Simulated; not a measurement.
**Al2H2 (triplet): PBE, r2SCAN, PBE0, B3LYP, wB97M-V, HSE06 over vertical spin and charge gaps, 6-31G**

Aim: run Al2H2 (triplet) with these functionals over vertical spin and charge gaps, and hold them against the top wave-function level at the same points.

The runs use an electronic-structure code, Gaussian basis; 6-31G, all electrons in the functionals.

The runs, in order: PBE, r2SCAN, PBE0, B3LYP, wB97M-V, HSE06, at charge 0, triplet; charge 0, singlet; charge 0, quintet; charge 1, doublet; charge 1, quartet (not every functional at every point).

14 further runs of the same task are left out: 3 for a known fault of the program, 3 that didn't finish, 8 set aside as unsound or not needed.

## 1. What is computed

The geometry is a PBE0/def2-TZVP stationary point (not a proven minimum).

4 atoms, charge 0, spin multiplicity 3.

Atoms are counted from 1 here; the program's logs count them from 0.

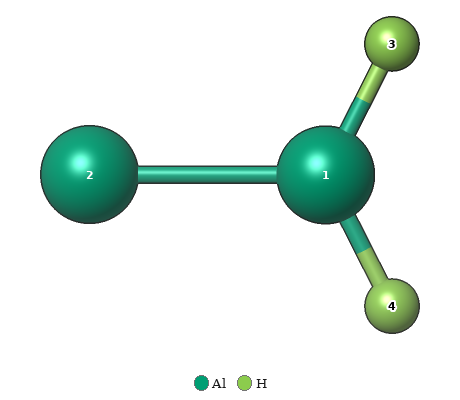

The structure; aluminium teal, hydrogen green; atoms are numbered from 1 in the order of the file.

Geometry (Å):

```xyz
4
Al2H2
Al    0.0000    0.0000   -1.2010
Al    0.0000    0.0000    1.3441
H     0.0000    1.4184   -1.9165
H     0.0000   -1.4184   -1.9165
```

No dispersion term is added; wB97M-V holds VV10 nonlocal correlation. B3LYP takes the VWN-RPA correlation. HSE06 is the plane-wave form.

The geometry shown and the zero of energy belong to the point charge 0, triplet. The yardstick, FCI, and other wave-function levels (R restricted, U unrestricted, valence and pair active spaces) come from earlier runs.

## 2. PBE, charge 0, triplet

in.yaml reads:

```yaml
crystal:
  periodic: [false, false, false]
  atoms:
    - {symbol: Al, position_ang: [0.000000, 0.000000, -1.200958]}
    - {symbol: Al, position_ang: [0.000000, 0.000000, 1.344142]}
    - {symbol: H, position_ang: [0.000000, 1.418400, -1.916458]}
    - {symbol: H, position_ang: [0.000000, -1.418400, -1.916458]}
basis:
  gaussian: {orbitals: 6-31G}
magnetization: {spin_polarized: true, initial_magnetization: 2}
hamiltonian: {xc: {name: PBE}}
output: {orbitals: {seedname: orbitals}}
```

Run with:

```
$ dft run in.yaml --threads 1 --pin off --events-out ev --progress --plain --max-ram 2393MiB
```

The program printed, shortened:

```text
Functional definition: PBE
  name "PBE"
  cite "Perdew, Burke & Ernzerhof, Phys. Rev. Lett. 77, 3865 (1996) doi:10.1103/PhysRevLett.77.3865"
  parent pbe
[...]
340 factors; integrals over basis functions are off by at most 1.5e-4 eV
[...]
mean field -13215.11853744 eV, -485.6466487218 hartree, gradient 2.9e-5 eV, S^2 2.001926; 5 other end points of the search recorded, 0 dependent functions left out
reference -13215.11857975 eV, -485.6466502768 hartree; 15, 13 occupied and 15, 17 virtual orbitals, 340 factors
Total energy: -13215.11857975 eV, -485.6466502768 hartree
```

It took 1.4 s on 1 thread of Arm Neoverse V2, shared host.

From the report: ⟨S²⟩ of the determinant 2.002 (pure triplet: 2.00).

## 3. PBE, charge 0, singlet

Edit in.yaml of step 2 so:

```diff
@@ -9,3 +9,3 @@
   gaussian: {orbitals: 6-31G}
-magnetization: {spin_polarized: true, initial_magnetization: 2}
+magnetization: {spin_polarized: true, initial_magnetization: 0}
 hamiltonian: {xc: {name: PBE}}
```

The command is unchanged.

The program printed, shortened:

```text
Functional definition: PBE
  name "PBE"
  cite "Perdew, Burke & Ernzerhof, Phys. Rev. Lett. 77, 3865 (1996) doi:10.1103/PhysRevLett.77.3865"
  parent pbe
[...]
340 factors; integrals over basis functions are off by at most 1.5e-4 eV
[...]
mean field -13215.19360120 eV, -485.6494072640 hartree, gradient 1.0e-5 eV, S^2 0.599883; 16 other end points of the search recorded, 0 dependent functions left out
reference -13215.19364282 eV, -485.6494087937 hartree; 14, 14 occupied and 16, 16 virtual orbitals, 340 factors
Total energy: -13215.19364282 eV, -485.6494087937 hartree
```

Run time: 4.8 s. Hardware: 1 thread of Arm Neoverse V2, shared host.

From the report: ⟨S²⟩ of the determinant 0.600 (pure singlet: 0.00). The determinant is far from a pure spin state, so its energy mixes those of several spin states (harmless only where they are near-degenerate, as at dissociation).

From charge 0, triplet: -1.7 kcal/mol.

## 4. PBE, charge 0, quintet

Edit in.yaml of step 3 so:

```diff
@@ -9,3 +9,3 @@
   gaussian: {orbitals: 6-31G}
-magnetization: {spin_polarized: true, initial_magnetization: 0}
+magnetization: {spin_polarized: true, initial_magnetization: 4}
 hamiltonian: {xc: {name: PBE}}
```

The command is unchanged.

The program printed, shortened:

```text
Functional definition: PBE
  name "PBE"
  cite "Perdew, Burke & Ernzerhof, Phys. Rev. Lett. 77, 3865 (1996) doi:10.1103/PhysRevLett.77.3865"
  parent pbe
[...]
340 factors; integrals over basis functions are off by at most 1.5e-4 eV
[...]
mean field -13211.22823987 eV, -485.5036829232 hartree, gradient 3.4e-5 eV, S^2 6.000355; 9 other end points of the search recorded, 0 dependent functions left out
reference -13211.22828334 eV, -485.5036845208 hartree; 16, 12 occupied and 14, 18 virtual orbitals, 340 factors
Total energy: -13211.22828334 eV, -485.5036845208 hartree
```

Wall time 2.5 s (1 thread of Arm Neoverse V2, shared host).

From the report: ⟨S²⟩ of the determinant 6.000 (pure quintet: 6.00).

From charge 0, triplet: +89.7 kcal/mol.

## 5. PBE, charge 1, doublet

Edit in.yaml of step 4 so:

```diff
@@ -9,3 +9,4 @@
   gaussian: {orbitals: 6-31G}
-magnetization: {spin_polarized: true, initial_magnetization: 4}
+total_charge: 1
+magnetization: {spin_polarized: true, initial_magnetization: 1}
 hamiltonian: {xc: {name: PBE}}
```

Same command.

The program printed, shortened:

```text
Functional definition: PBE
  name "PBE"
  cite "Perdew, Burke & Ernzerhof, Phys. Rev. Lett. 77, 3865 (1996) doi:10.1103/PhysRevLett.77.3865"
  parent pbe
[...]
340 factors; integrals over basis functions are off by at most 1.5e-4 eV
[...]
mean field -13208.36992321 eV, -485.3986417234 hartree, gradient 7.0e-5 eV, S^2 0.752509; 0 other end points of the search recorded, 0 dependent functions left out
reference -13208.36996655 eV, -485.3986433162 hartree; 14, 13 occupied and 16, 17 virtual orbitals, 340 factors
Total energy: -13208.36996655 eV, -485.3986433162 hartree
```

Wall time 0.72 s (1 thread of Arm Neoverse V2, shared host).

From the report: ⟨S²⟩ of the determinant 0.753 (pure doublet: 0.75).

From charge 0, triplet: +155.6 kcal/mol.

## 6. PBE, charge 1, quartet

Edit in.yaml of step 5 so:

```diff
@@ -10,3 +10,3 @@
 total_charge: 1
-magnetization: {spin_polarized: true, initial_magnetization: 1}
+magnetization: {spin_polarized: true, initial_magnetization: 3}
 hamiltonian: {xc: {name: PBE}}
```

Same command.

The program printed, shortened:

```text
Functional definition: PBE
  name "PBE"
  cite "Perdew, Burke & Ernzerhof, Phys. Rev. Lett. 77, 3865 (1996) doi:10.1103/PhysRevLett.77.3865"
  parent pbe
[...]
340 factors; integrals over basis functions are off by at most 1.5e-4 eV
[...]
mean field -13204.69495012 eV, -485.2635889534 hartree, gradient 3.5e-6 eV, S^2 3.759793; 15 other end points of the search recorded, 0 dependent functions left out
reference -13204.69499550 eV, -485.2635906209 hartree; 15, 12 occupied and 15, 18 virtual orbitals, 340 factors
Total energy: -13204.69499550 eV, -485.2635906209 hartree
```

Run time: 7.5 s. Hardware: 1 thread of Arm Neoverse V2, shared host.

From the report: ⟨S²⟩ of the determinant 3.760 (pure quartet: 3.75).

From charge 0, triplet: +240.4 kcal/mol.

## 7. r2SCAN, charge 0, triplet

Edit in.yaml of step 6 so:

```diff
@@ -9,5 +9,4 @@
   gaussian: {orbitals: 6-31G}
-total_charge: 1
-magnetization: {spin_polarized: true, initial_magnetization: 3}
-hamiltonian: {xc: {name: PBE}}
-output: {orbitals: {seedname: orbitals}}
+magnetization: {spin_polarized: true, initial_magnetization: 2}
+hamiltonian: {xc: {name: r2SCAN}}
+output: {forces: true}
```

Launched as before.

The program printed:

```text
Functional definition: r2SCAN
  name "r2SCAN"
  cite "Furness, Kaplan, Ning, Perdew & Sun, J. Phys. Chem. Lett. 11, 8208 (2020) doi:10.1021/acs.jpclett.0c02405"
  cite "Furness, Kaplan, Ning, Perdew & Sun, J. Phys. Chem. Lett. 11, 9248 (2020) doi:10.1021/acs.jpclett.0c03077"
  parent r2scan
  parameter k0 = 0.174
  parameter k1 = 0.065
  parameter a1 = 4.9479
  exchange = r2scan_x(k0 = k0, k1 = k1, a1 = a1)
  correlation = r2scan_c
340 factors; integrals over basis functions are off by at most 1.5e-4 eV
mean field evaluation 1: about -13220.0883 eV, gradient 8.4e0 eV
mean field evaluation 2: about -13218.5698 eV, gradient 1.3e1 eV
mean field evaluation 4: about -13221.1088 eV, gradient 4.5e-1 eV
mean field evaluation 8: about -13221.1064 eV, gradient 5.9e-3 eV
mean field evaluation 16: about -13220.1598 eV, gradient 3.0e0 eV
mean field -13221.10639809 eV, -485.8666985420 hartree, gradient 3.3e-5 eV, S^2 2.004900; 3 other end points of the search recorded, 0 dependent functions left out
the calculation of the forces begins
reference -13221.10641560 eV, -485.8666991854 hartree; 15, 13 occupied and 15, 17 virtual orbitals, 340 factors
Total energy: -13221.10641560 eV, -485.8666991854 hartree
Atom 0 at     0.000000     0.000000    -1.200958 Å, force    -0.000000     0.000000     0.134799 eV/Å
Atom 1 at     0.000000     0.000000     1.344142 Å, force    -0.000000     0.000000     0.091192 eV/Å
Atom 2 at     0.000000     1.418400    -1.916458 Å, force     0.000000     0.246350    -0.112995 eV/Å
Atom 3 at     0.000000    -1.418400    -1.916458 Å, force     0.000000    -0.246350    -0.112995 eV/Å
Dipole moment:    -0.000000    -0.000000     0.326620 e Å
```

Run time: 3.4 s. Hardware: 1 thread of Arm Neoverse V2, shared host.

From the report: ⟨S²⟩ of the determinant 2.005 (pure triplet: 2.00).

## 8. r2SCAN, charge 0, singlet

Edit in.yaml of step 7 so:

```diff
@@ -9,4 +9,3 @@
   gaussian: {orbitals: 6-31G}
-magnetization: {spin_polarized: true, initial_magnetization: 2}
+magnetization: {spin_polarized: true, initial_magnetization: 0}
 hamiltonian: {xc: {name: r2SCAN}}
-output: {forces: true}
```

Launched as before.

The program printed, shortened:

```text
Functional definition: r2SCAN
  name "r2SCAN"
  cite "Furness, Kaplan, Ning, Perdew & Sun, J. Phys. Chem. Lett. 11, 8208 (2020) doi:10.1021/acs.jpclett.0c02405"
  cite "Furness, Kaplan, Ning, Perdew & Sun, J. Phys. Chem. Lett. 11, 9248 (2020) doi:10.1021/acs.jpclett.0c03077"
  parent r2scan
[...]
340 factors; integrals over basis functions are off by at most 1.5e-4 eV
[...]
mean field -13221.12618203 eV, -485.8674255883 hartree, gradient 1.9e-5 eV, S^2 0.734649; 15 other end points of the search recorded, 0 dependent functions left out
reference -13221.12620040 eV, -485.8674262635 hartree; 14, 14 occupied and 16, 16 virtual orbitals, 340 factors
Total energy: -13221.12620040 eV, -485.8674262635 hartree
```

Wall time 11 s (1 thread of Arm Neoverse V2, shared host).

From the report: ⟨S²⟩ of the determinant 0.735 (pure singlet: 0.00). The determinant is far from a pure spin state, so its energy mixes those of several spin states (harmless only where they are near-degenerate, as at dissociation).

From charge 0, triplet: -0.5 kcal/mol.

## 9. r2SCAN, charge 0, quintet

Edit in.yaml of step 8 so:

```diff
@@ -9,3 +9,4 @@
   gaussian: {orbitals: 6-31G}
-magnetization: {spin_polarized: true, initial_magnetization: 0}
+magnetization: {spin_polarized: true, initial_magnetization: 4}
 hamiltonian: {xc: {name: r2SCAN}}
+output: {forces: true}
```

Launched as before.

The program printed:

```text
Functional definition: r2SCAN
  name "r2SCAN"
  cite "Furness, Kaplan, Ning, Perdew & Sun, J. Phys. Chem. Lett. 11, 8208 (2020) doi:10.1021/acs.jpclett.0c02405"
  cite "Furness, Kaplan, Ning, Perdew & Sun, J. Phys. Chem. Lett. 11, 9248 (2020) doi:10.1021/acs.jpclett.0c03077"
  parent r2scan
  parameter k0 = 0.174
  parameter k1 = 0.065
  parameter a1 = 4.9479
  exchange = r2scan_x(k0 = k0, k1 = k1, a1 = a1)
  correlation = r2scan_c
340 factors; integrals over basis functions are off by at most 1.5e-4 eV
mean field evaluation 1: about -13216.9260 eV, gradient 6.5e0 eV
mean field evaluation 2: about -13211.7466 eV, gradient 1.6e1 eV
mean field evaluation 4: about -13217.5185 eV, gradient 1.3e0 eV
mean field evaluation 8: about -13217.5429 eV, gradient 1.5e-2 eV
mean field evaluation 16: about -13214.8530 eV, gradient 8.9e0 eV
mean field -13217.54289816 eV, -485.7357423350 hartree, gradient 8.6e-6 eV, S^2 6.001372; 3 other end points of the search recorded, 0 dependent functions left out
the calculation of the forces begins
reference -13217.54291605 eV, -485.7357429925 hartree; 16, 12 occupied and 14, 18 virtual orbitals, 340 factors
Total energy: -13217.54291605 eV, -485.7357429925 hartree
Atom 0 at     0.000000     0.000000    -1.200958 Å, force    -0.000000     0.000000    -0.576697 eV/Å
Atom 1 at     0.000000     0.000000     1.344142 Å, force    -0.000000    -0.000000     0.609572 eV/Å
Atom 2 at     0.000000     1.418400    -1.916458 Å, force     0.000000     0.410818    -0.016437 eV/Å
Atom 3 at     0.000000    -1.418400    -1.916458 Å, force     0.000000    -0.410818    -0.016437 eV/Å
Dipole moment:    -0.000000    -0.000000    -0.144320 e Å
```

It took 3.4 s on 1 thread of Arm Neoverse V2, shared host.

From the report: ⟨S²⟩ of the determinant 6.001 (pure quintet: 6.00).

From charge 0, triplet: +82.2 kcal/mol.

## 10. r2SCAN, charge 1, doublet

Edit in.yaml of step 9 so:

```diff
@@ -9,4 +9,4 @@
   gaussian: {orbitals: 6-31G}
-magnetization: {spin_polarized: true, initial_magnetization: 4}
+total_charge: 1
+magnetization: {spin_polarized: true, initial_magnetization: 1}
 hamiltonian: {xc: {name: r2SCAN}}
-output: {forces: true}
```

The command is unchanged.

The program printed, shortened:

```text
Functional definition: r2SCAN
  name "r2SCAN"
  cite "Furness, Kaplan, Ning, Perdew & Sun, J. Phys. Chem. Lett. 11, 8208 (2020) doi:10.1021/acs.jpclett.0c02405"
  cite "Furness, Kaplan, Ning, Perdew & Sun, J. Phys. Chem. Lett. 11, 9248 (2020) doi:10.1021/acs.jpclett.0c03077"
  parent r2scan
[...]
340 factors; integrals over basis functions are off by at most 1.5e-4 eV
[...]
mean field -13214.26388581 eV, -485.6152408536 hartree, gradient 7.4e-5 eV, S^2 0.756448; 0 other end points of the search recorded, 0 dependent functions left out
reference -13214.26390326 eV, -485.6152414950 hartree; 14, 13 occupied and 16, 17 virtual orbitals, 340 factors
Total energy: -13214.26390326 eV, -485.6152414950 hartree
```

It took 1.8 s on 1 thread of Arm Neoverse V2, shared host.

From the report: ⟨S²⟩ of the determinant 0.756 (pure doublet: 0.75).

From charge 0, triplet: +157.8 kcal/mol.

## 11. r2SCAN, charge 1, quartet

Edit in.yaml of step 10 so:

```diff
@@ -10,3 +10,3 @@
 total_charge: 1
-magnetization: {spin_polarized: true, initial_magnetization: 1}
+magnetization: {spin_polarized: true, initial_magnetization: 3}
 hamiltonian: {xc: {name: r2SCAN}}
```

Same command.

The program printed, shortened:

```text
Functional definition: r2SCAN
  name "r2SCAN"
  cite "Furness, Kaplan, Ning, Perdew & Sun, J. Phys. Chem. Lett. 11, 8208 (2020) doi:10.1021/acs.jpclett.0c02405"
  cite "Furness, Kaplan, Ning, Perdew & Sun, J. Phys. Chem. Lett. 11, 9248 (2020) doi:10.1021/acs.jpclett.0c03077"
  parent r2scan
[...]
340 factors; integrals over basis functions are off by at most 1.5e-4 eV
[...]
mean field -13210.71096624 eV, -485.4846734677 hartree, gradient 1.5e-5 eV, S^2 3.752659; 14 other end points of the search recorded, 0 dependent functions left out
reference -13210.71098481 eV, -485.4846741501 hartree; 15, 12 occupied and 15, 18 virtual orbitals, 340 factors
Total energy: -13210.71098481 eV, -485.4846741501 hartree
```

Run time: 11 s. Hardware: 1 thread of Arm Neoverse V2, shared host.

From the report: ⟨S²⟩ of the determinant 3.753 (pure quartet: 3.75).

From charge 0, triplet: +239.7 kcal/mol.

(Part 1 of 3 ends here.)
